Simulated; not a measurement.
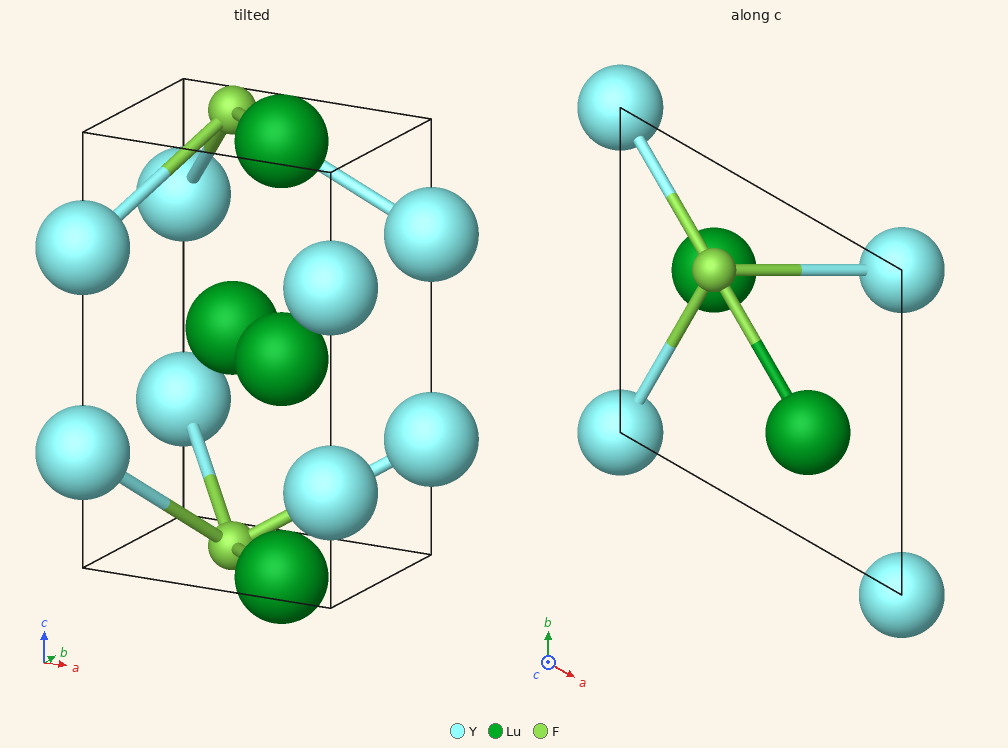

We look at a ball-and-stick model of the crystal slightly off an axis and along the c axis. The conventional unit cell is outlined; an atom on or near a face, edge or corner is repeated at each equivalent position. Cell: a = 5.40 Å, b = 5.40 Å, c = 6.64 Å, α = 90.00°, β = 90.00°, γ = 120.00°.

The initial geometry was a structure type filled with these elements by a generator (whether the compound takes this form wasn't checked). Earlier steps of the study, as a rule a relaxation of our own, may have changed the cell and positions, so they can lie some per cent off the listed ones. A calculation with the program used it as input.

> Caption:

The formula is Y2Lu3F. The atoms follow space group P-6m2 (No. 187); the Bravais lattice is primitive hexagonal. Cell content 2 Y, 3 Lu, 1 F; Z = 1.

Method used: DFT PBE, scalar-relativistic, plane waves, PAW. It ran with plane waves up to 420 eV, k-mesh 12×12×6, Gaussian smearing of 0.1 eV, no spin polarisation.

> Metal or not?

A metal: bands cross the Fermi level.

> What are the atomic charges by Bader's partition?

Y +0.48 e; Lu -0.46 to +0.38 e; F -0.92 e.

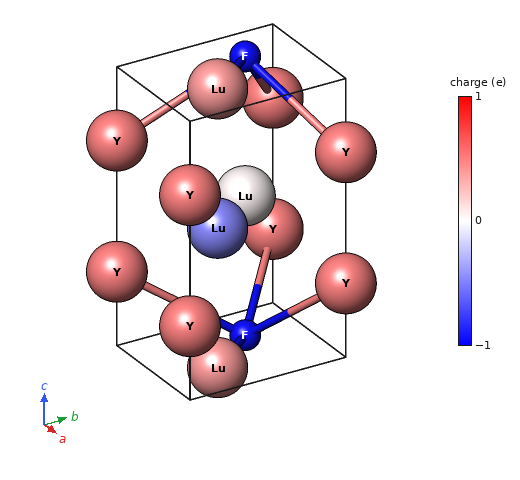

The atoms coloured by those charges. The run's cell of 6 atoms is drawn.

> Can this geometry be taken as optimised?

Yes. All forces vanish to within 0.01 eV/Å. The pressure is 0.0 GPa, close to zero.

Cost: the PBE single point behind this (6 atoms in its input) took 6.8 min on one thread of Arm Neoverse V1, with a peak memory of 1.2 GiB. Command: `dft run input.yaml --threads 1 --pin off --max-ram 2560MiB --backend cpu --events-out ev --progress --plain --runs-dir out`. The host was shared with other jobs. The program was a development build.
